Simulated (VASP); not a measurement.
# Which axis? Three views of CoTe

CoTe in the hexagonal space group P6₃/mmc, with a = 3.851 Å and c = 5.198 Å. Cell and atoms were relaxed with PBEsol in VASP.

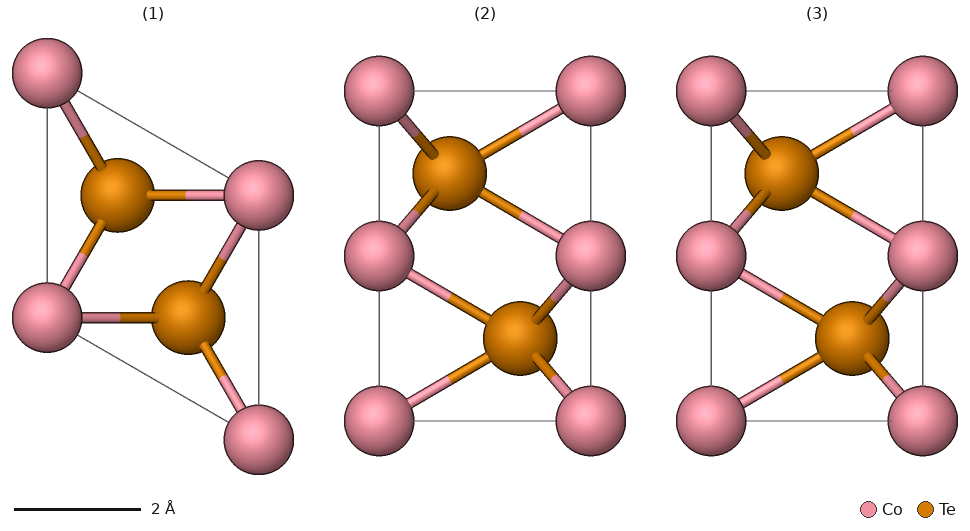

## Read from the plot

1. Which panel looks down c?

## Answers

1. Panel (1). Down c the outline of a hexagonal cell is a rhombus with angles of 60° and 120°, 3.85 Å on a side. The other two show rectangles of 3.33 by 5.20 Å, since a and b make an angle of 120° and so one of them is seen foreshortened.

Atoms that lie behind one another merge in such a view: the 14 balls drawn show at 8 places down a, 8 places down b and 6 places down c.

Cost of the run (VASP, cell relaxation, PBEsol, spin-polarised, CoTe, 4 atoms, k-mesh 16×16×10, cutoff 450 eV): 96 s of wall time on 4 MPI ranks of Intel Xeon Platinum 8488C (Sapphire Rapids), shared host.
